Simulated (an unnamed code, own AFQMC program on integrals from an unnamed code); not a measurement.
# B₂H₂ (triplet): AFQMC on the coupled-cluster ladder, 6-31G, part 2 of 2

unnamed code, Gaussian basis, and an in-house AFQMC program on its integrals; all values are calculated; 6-31G, frozen cores. The steps go on from the part before.

## 12. CCSDT(Q) on UHF

in.yaml

```yaml
crystal:
  periodic: [false, false, false]
  atoms:
    - {symbol: B, position_ang: [0.000000, 0.000000, 0.752901]}
    - {symbol: B, position_ang: [0.000000, 0.000000, -1.009563]}
    - {symbol: H, position_ang: [0.000000, 1.023985, 1.376457]}
    - {symbol: H, position_ang: [0.000000, -1.023985, 1.376457]}
basis:
  gaussian: {orbitals: 6-31G}
magnetization: {spin_polarized: true, initial_magnetization: 2}
correlation: {method: ccsdt_q, electrons: outside_noble_gas}
```

Command:

```bash
> dft run in.yaml --threads 1 --pin off --events-out ev --progress --plain --max-ram 1382MiB
```

Standard output:

```text
Functional definition: HF
  name "HF"
  cite "Fock, Z. Phys. 61, 126 (1930) doi:10.1007/BF01340294"
  parent pbe
  exchange = exact_x
  correlation = 0
505 factors; integrals over basis functions are off by at most 1.6e-7 eV
mean field evaluation 1: about -1368.5463 eV, gradient 1.0e1 eV
mean field evaluation 2: about -1368.5466 eV, gradient 1.0e1 eV
mean field evaluation 4: about -1370.0970 eV, gradient 2.2e0 eV
mean field evaluation 8: about -1370.4635 eV, gradient 1.4e-1 eV
mean field evaluation 16: about -1370.0975 eV, gradient 2.2e0 eV
mean field evaluation 32: about -1369.9835 eV, gradient 1.0e0 eV
mean field evaluation 64: about -1367.7071 eV, gradient 5.8e-1 eV
mean field evaluation 96: about -1367.7228 eV, gradient 4.6e-3 eV
mean field evaluation 128: about -1370.4641 eV, gradient 1.0e-3 eV
mean field -1370.46409163 eV, -50.3636264336 hartree, gradient 4.7e-6 eV, S^2 2.002205; 7 other end points of the search recorded, 0 dependent functions left out
determinant -1370.46409163 eV, -50.3636264336 hartree, with singles and doubles -1373.21688354 eV, -50.4647896704 hartree
determinant -1369.50441971 eV, -50.3283591410 hartree, with singles and doubles -1371.93235012 eV, -50.4175839376 hartree
determinant -1367.72284065 eV, -50.2628873181 hartree, with singles and doubles -1370.41085531 eV, -50.3616700347 hartree
2 core orbitals not correlated: weight in the atoms' cores, before any rotation towards them, 1.000 or more for the frozen orbitals, at most 0.000 for the correlated occupied ones
reference -1370.46409163 eV, -50.3636264336 hartree; 5, 3 occupied and 15, 17 virtual orbitals, 505 factors
second order -2.01599464 eV of doubles, -0.00000000 eV of singles
cycle   1  -2.45086323 eV  change   -4.3e-1 eV  update   6.8e-2
cycle   2  -2.74733015 eV  change   -3.0e-1 eV  update   3.8e-2
cycle   3  -2.82072948 eV  change   -7.3e-2 eV  update   2.3e-2
cycle   4  -2.85692069 eV  change   -3.6e-2 eV  update   1.4e-2
cycle   5  -2.85790063 eV  change   -9.8e-4 eV  update   5.2e-3
cycle   6  -2.85757453 eV  change    3.3e-4 eV  update   2.1e-3
cycle   7  -2.85797203 eV  change   -4.0e-4 eV  update   6.9e-4
cycle   8  -2.85803442 eV  change   -6.2e-5 eV  update   3.0e-4
cycle   9  -2.85797932 eV  change    5.5e-5 eV  update   1.5e-4
cycle  10  -2.85798064 eV  change   -1.3e-6 eV  update   6.7e-5
cycle  11  -2.85799085 eV  change   -1.0e-5 eV  update   3.5e-5
cycle  12  -2.85801281 eV  change   -2.2e-5 eV  update   1.9e-5
cycle  13  -2.85802648 eV  change   -1.4e-5 eV  update   9.5e-6
cycle  14  -2.85802636 eV  change    1.2e-7 eV  update   4.7e-6
cycle  15  -2.85802378 eV  change    2.6e-6 eV  update   2.4e-6
cycle  16  -2.85802192 eV  change    1.9e-6 eV  update   1.3e-6
cycle  17  -2.85802125 eV  change    6.7e-7 eV  update   6.4e-7
perturbative correction -0.00309728 eV, -0.0001138228 hartree
Total energy: -1373.32521016 eV, -50.4687706002 hartree
```

Run time: 3 s. Hardware: 1 thread of Arm Neoverse V1, shared host.

From the report: ⟨S²⟩ of the determinant 2.002 (pure triplet: 2.00); correlation -2.8611 eV; T1 0.040; largest double amplitude 0.10.

## 13. Phaseless AFQMC, CISD trial on UHF

It reads the integrals that the CCSD(T) run on this determinant wrote.

Command:

```bash
> afqmc ham --method phaseless --trial cisd --walkers 140 --populations 1 --least-time 40 --time-step 0.005 --steps-per-block 50 --equilibration-blocks 28 --max-blocks 300 --target-error 0.00034 --factor-cut 1e-05 --start spin_pure --seed 3154 --release-times 0.24,0.51,0.99,1.62,2.4 --release-step 0.03 --release-every 4 --taylor-order 6
```

Standard output:

```text
orbitals 20  electrons 5 3  factors 134 of 316
reference energy -50.36362515 Eh
CCSD correlation -0.10116347 Eh in 12 cycles, weight of the determinant in the CISD state 0.9041
energy of the start -50.464787 Eh
 block  time / (1/Eh)  mean weight  energy / Eh
     1     0.250  0.9999  -50.464145
     2     0.500  1.0002  -50.464568
     3     0.750  1.0006  -50.464857
     4     1.000  1.0005  -50.465540
     5     1.250  0.9992  -50.465982
     6     1.500  1.0006  -50.466392
     7     1.750  0.9999  -50.466325
     8     2.000  0.9997  -50.465871
     9     2.250  1.0002  -50.465838
    10     2.500  1.0003  -50.466011
    13     3.250  0.9990  -50.468511
    17     4.250  0.9995  -50.468280
    21     5.250  1.0009  -50.468366
    25     6.250  0.9995  -50.467623
    29     7.250  0.9998  -50.466978
    33     8.250  1.0003  -50.467939
    37     9.250  1.0004  -50.468117
    41    10.250  1.0011  -50.468780
    45    11.250  0.9999  -50.469580
    49    12.250  0.9999  -50.467529
    53    13.250  0.9999  -50.467536
    57    14.250  0.9987  -50.467544
    61    15.250  1.0000  -50.468467
    65    16.250  0.9995  -50.470867
    69    17.250  1.0002  -50.463873
    73    18.250  0.9995  -50.468096
    77    19.250  1.0001  -50.469904
    81    20.250  1.0003  -50.469307
    85    21.250  0.9992  -50.472556
    89    22.250  1.0004  -50.470542
    93    23.250  1.0034  -50.472031
    97    24.250  1.0002  -50.466443
   101    25.250  1.0008  -50.466804
   105    26.250  1.0004  -50.468513
   109    27.250  0.9990  -50.466740
   113    28.250  1.0001  -50.468935
   117    29.250  1.0001  -50.470306
   121    30.250  1.0000  -50.468623
   125    31.250  0.9991  -50.466463
   129    32.250  1.0009  -50.468997
   133    33.250  1.0003  -50.470288
   137    34.250  0.9997  -50.468619
   141    35.250  0.9992  -50.466924
   145    36.250  1.0002  -50.469907
   149    37.250  0.9997  -50.468799
   153    38.250  0.9999  -50.467633
   157    39.250  1.0001  -50.467974
   161    40.250  1.0004  -50.469254
   165    41.250  1.0002  -50.469485
   169    42.250  1.0002  -50.468503
   173    43.250  0.9995  -50.469973
   177    44.250  0.9995  -50.467245
   181    45.250  1.0000  -50.467439
   185    46.250  0.9998  -50.467678
blocks merged  error / Eh  count
     1  0.000099  160
     2  0.000121  80
     4  0.000151  40
     8  0.000154  20
    16  0.000183  10
released: time / (1/Eh)  energy / Eh  error  mean overlap
  0.24  -50.468480  0.000208  0.9949
  0.51  -50.468406  0.000193  1.0064
  0.99  -50.468757  0.000190  1.0099
  1.62  -50.468782  0.000207  1.0108
  2.40  -50.468590  0.000209  1.0228
energy -50.468264 +/- 0.000154 Eh
```

Energy -1373.3114 ± 0.0042 eV. Caveats: constraint bias not in the error.

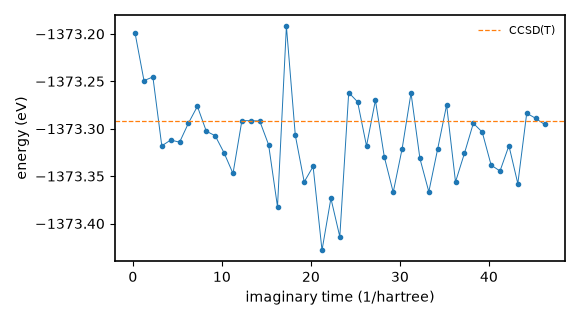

Block energies along the walk.

## 14. Phaseless AFQMC, single-determinant trial on UHF (settings varied)

It reads the integrals that the CCSD(T) run on this determinant wrote.

Command:

```bash
> afqmc ham --method phaseless --trial hf --walkers 160 --populations 1 --least-time 40 --time-step 0.01 --steps-per-block 50 --equilibration-blocks 6 --max-blocks 120 --target-error 0.00068 --factor-cut 0.001 --start determinant --seed 8951 --release-times 0.5,1,2 --release-step 0.02 --release-every 2 --taylor-order 6
```

Standard output:

```text
orbitals 20  electrons 5 3  factors 88 of 316
reference energy -50.36362515 Eh
CCSD correlation -0.10117323 Eh in 12 cycles, weight of the determinant in the CISD state 0.9041
energy of the start -50.363625 Eh
 block  time / (1/Eh)  mean weight  energy / Eh
     1     0.500  1.0013  -50.414183
     2     1.000  1.0020  -50.444433
     3     1.500  1.0015  -50.452322
     4     2.000  1.0018  -50.464965
     5     2.500  1.0008  -50.453967
     6     3.000  0.9979  -50.449810
     7     3.500  1.0003  -50.457134
     8     4.000  0.9979  -50.449456
     9     4.500  1.0001  -50.456526
    10     5.000  0.9979  -50.450595
    13     6.500  1.0034  -50.461997
    16     8.000  1.0020  -50.470870
    19     9.500  1.0006  -50.473655
    22    11.000  1.0015  -50.469990
    25    12.500  0.9989  -50.464227
    28    14.000  0.9993  -50.506649
    31    15.500  1.0000  -50.469381
    34    17.000  0.9962  -50.467342
    37    18.500  0.9994  -50.460486
    40    20.000  1.0010  -50.466707
    43    21.500  1.0011  -50.483303
    46    23.000  0.9991  -50.463470
    49    24.500  0.9974  -50.465290
    52    26.000  1.0007  -50.460695
    55    27.500  1.0009  -50.474160
    58    29.000  1.0033  -50.463668
    61    30.500  0.9983  -50.470682
    64    32.000  0.9994  -50.483988
    67    33.500  1.0003  -50.464826
    70    35.000  1.0028  -50.467720
    73    36.500  0.9999  -50.473112
    76    38.000  0.9992  -50.471865
    79    39.500  1.0041  -50.474522
    82    41.000  0.9996  -50.461426
    85    42.500  0.9996  -50.455527
    88    44.000  0.9999  -50.475463
    91    45.500  0.9996  -50.459132
    94    47.000  1.0015  -50.463669
    97    48.500  1.0016  -50.466463
   100    50.000  1.0014  -50.463090
   103    51.500  1.0014  -50.461107
   106    53.000  0.9997  -50.456896
   109    54.500  1.0003  -50.469683
   112    56.000  1.0028  -50.470513
   115    57.500  1.0001  -50.472765
   118    59.000  0.9995  -50.471440
   121    60.500  0.9995  -50.469120
   124    62.000  0.9994  -50.494113
blocks merged  error / Eh  count
     1  0.000926  120
     2  0.001200  60
     4  0.001294  30
     8  0.001480  15
released: time / (1/Eh)  energy / Eh  error  mean overlap
  0.50  -50.469471  0.001162  0.9977
  1.00  -50.468445  0.001091  1.0058
  2.00  -50.470366  0.001133  1.0018
energy -50.469442 +/- 0.001294 Eh
```

Energy -1373.3435 ± 0.0352 eV. Caveats: constraint bias not in the error; error above the target.

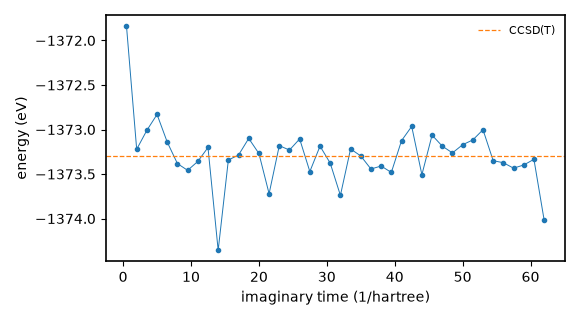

Block energies along the walk.

## 15. Phaseless AFQMC, first-order trial on UHF (settings varied)

It reads the integrals that the CCSD(T) run on this determinant wrote.

Command:

```bash
> afqmc ham --method phaseless --trial mp1 --walkers 80 --populations 1 --least-time 40 --time-step 0.04 --steps-per-block 5 --equilibration-blocks 15 --max-blocks 100 --target-error 0.00068 --factor-cut 1e-05 --start spin_pure --seed 8379 --taylor-order 4
```

Standard output:

```text
orbitals 20  electrons 5 3  factors 134 of 316
reference energy -50.36362515 Eh
CCSD correlation -0.10116347 Eh in 12 cycles, weight of the determinant in the CISD state 0.9041
energy of the start -50.437860 Eh
 block  time / (1/Eh)  mean weight  energy / Eh
     1     0.200  0.9960  -50.443047
     2     0.400  1.0022  -50.446895
     3     0.600  1.0019  -50.451058
     4     0.800  1.0153  -50.451892
     5     1.000  1.0108  -50.453383
     6     1.200  0.9997  -50.456363
     7     1.400  0.9966  -50.458773
     8     1.600  0.9929  -50.458994
     9     1.800  0.9951  -50.460456
    10     2.000  1.0016  -50.459884
    11     2.200  1.0001  -50.460505
    13     2.600  1.0009  -50.463701
    15     3.000  1.0024  -50.460826
    17     3.400  0.9957  -50.463228
    19     3.800  1.0044  -50.465856
    21     4.200  0.9963  -50.467053
    23     4.600  0.9951  -50.466227
    25     5.000  1.0018  -50.470873
    27     5.400  1.0012  -50.470185
    29     5.800  1.0003  -50.466448
    31     6.200  1.0032  -50.467231
    33     6.600  0.9977  -50.467277
    35     7.000  0.9924  -50.466905
    37     7.400  0.9982  -50.467036
    39     7.800  0.9910  -50.469998
    41     8.200  0.9909  -50.469689
    43     8.600  1.0059  -50.465805
    45     9.000  0.9960  -50.466564
    47     9.400  0.9966  -50.466357
    49     9.800  0.9958  -50.465008
    51    10.200  0.9860  -50.466701
    53    10.600  1.0047  -50.466974
    55    11.000  0.9978  -50.468833
    57    11.400  0.9887  -50.464884
    59    11.800  0.9974  -50.465706
    61    12.200  1.0017  -50.463877
    63    12.600  1.0021  -50.465888
    65    13.000  1.0030  -50.466186
    67    13.400  0.9933  -50.464563
    69    13.800  1.0058  -50.469958
    71    14.200  1.0002  -50.470095
    73    14.600  0.9958  -50.470513
    75    15.000  1.0039  -50.472541
    77    15.400  1.0045  -50.470545
    79    15.800  0.9913  -50.468856
    81    16.200  1.0063  -50.468013
    83    16.600  0.9945  -50.465974
    85    17.000  0.9981  -50.468219
    87    17.400  1.0007  -50.465047
    89    17.800  0.9988  -50.464062
    91    18.200  1.0033  -50.470723
    93    18.600  0.9964  -50.470775
    95    19.000  1.0016  -50.465352
    97    19.400  0.9983  -50.466285
    99    19.800  1.0079  -50.465409
   101    20.200  0.9988  -50.462740
   103    20.600  0.9933  -50.465103
   105    21.000  0.9952  -50.467612
   107    21.400  1.0041  -50.464219
   109    21.800  1.0005  -50.467347
   111    22.200  0.9919  -50.473671
   113    22.600  1.0029  -50.471257
   115    23.000  0.9996  -50.473369
blocks merged  error / Eh  count
     1  0.000252  100
     2  0.000335  50
     4  0.000421  25
     8  0.000516  12
energy -50.467393 +/- 0.000421 Eh
```

Energy -1373.2877 ± 0.0115 eV. The run doesn't count as converged. Caveats: constraint bias not in the error; error not settled. The error still grows with block length (0.0091 to 0.0140 eV), so the bar may be too small.

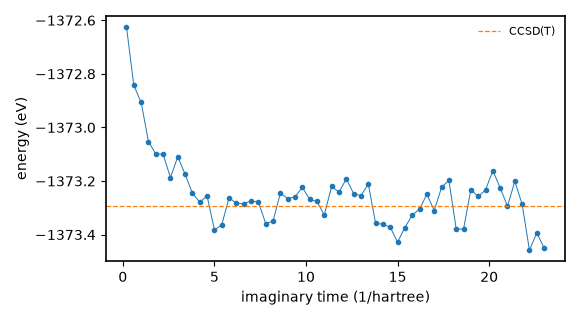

Block energies along the walk.

## 16. All levels side by side

The full CI on restricted orbitals is not used as the yardstick for these unrestricted rows.

On the UHF determinant, counted from CCSDT(Q) (a yardstick, not exact):

| level | energy (eV) | from CCSDT(Q) (kcal/mol) | statistical error (kcal/mol) |
| --- | --- | --- | --- |
| HF | -1370.4641 | +65.98 |  |
| MP2 | -1372.4800 | +19.49 |  |
| CCSD | -1373.2169 | +2.50 |  |
| CCSD(T) | -1373.2917 | +0.77 |  |
| CCSDT(Q) | -1373.3252 | 0.00 |  |
| Phaseless AFQMC, CISD trial, step 0.005, 140 walkers | -1373.3114 | +0.32 | 0.10 |
| Phaseless AFQMC, single-determinant trial, step 0.01, 160 walkers | -1373.3435 | -0.42 | 0.81 |

The functionals' totals stand on their own zeros and serve differences with other points: PBE -1377.155 eV; r2SCAN -1378.696 eV; PBE0 -1377.533 eV; B3LYP -1379.879 eV; wB97M-V -1378.496 eV; B2PLYP -1377.292 eV.

## 17. What came out

What follows sums up all 2 parts.

| quantity | value |
| --- | --- |
| CCSD(T) on UHF from CCSDT(Q) | +0.77 kcal/mol |
| Phaseless AFQMC, CISD trial on UHF from CCSDT(Q) | +0.32 ± 0.10 kcal/mol |

**Reading.** On UHF the phaseless walk with the CISD trial lies +0.32 kcal/mol from CCSDT(Q), 3 times its error bar. Error bars are statistical and leave out the constraint, the time step and what remains of the start.
